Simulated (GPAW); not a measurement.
# The band structure of BaZrO₃

BaZrO₃, cubic, space group Pm3̄m (No. 221), a = 4.191 Å. These bands were taken from a PBE calculation by GPAW (a plane-wave cutoff of 600 eV). Dots are the computed points. Zero is the top of the valence band.

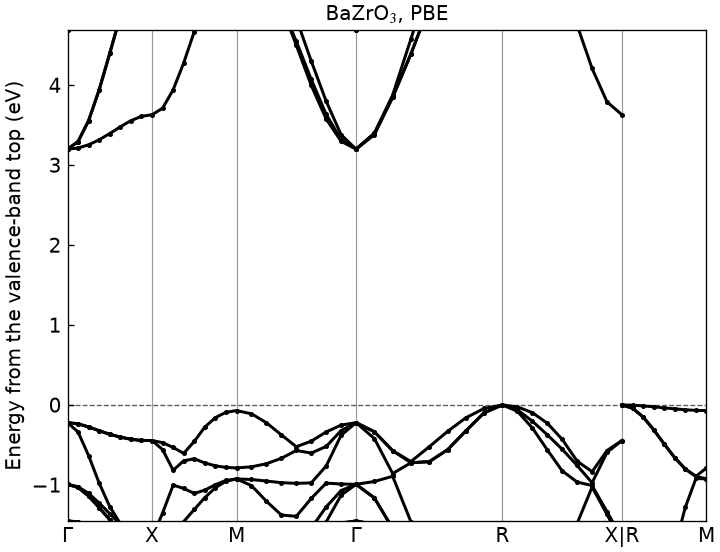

**Where on the path is the highest filled state?** At R.

**Where is the bottom of the conduction band?** At Γ.

**Is the gap on this path direct, and how large is it?** Indirect, 3.20 eV; the smallest vertical gap is 3.42 eV.

Gaps from PBE tend to fall short of measured ones, often by a third or more. The run leaves out spin–orbit coupling, which splits some of these bands by up to a few tenths of an eV.

Measured cost of this study's runs, whether or not they are used above (GPAW, PBE, BaZrO3, 5 atoms, cutoff 600 eV), all on 4 MPI ranks of Arm Neoverse V2, shared host:

| run | k-mesh | wall time |
| --- | --- | --- |
| SCF | 6×6×6 | 11 s |
| bands | – | 17 s |

Each time is that of one step. Some steps read the files of earlier runs, which need not all be listed here.
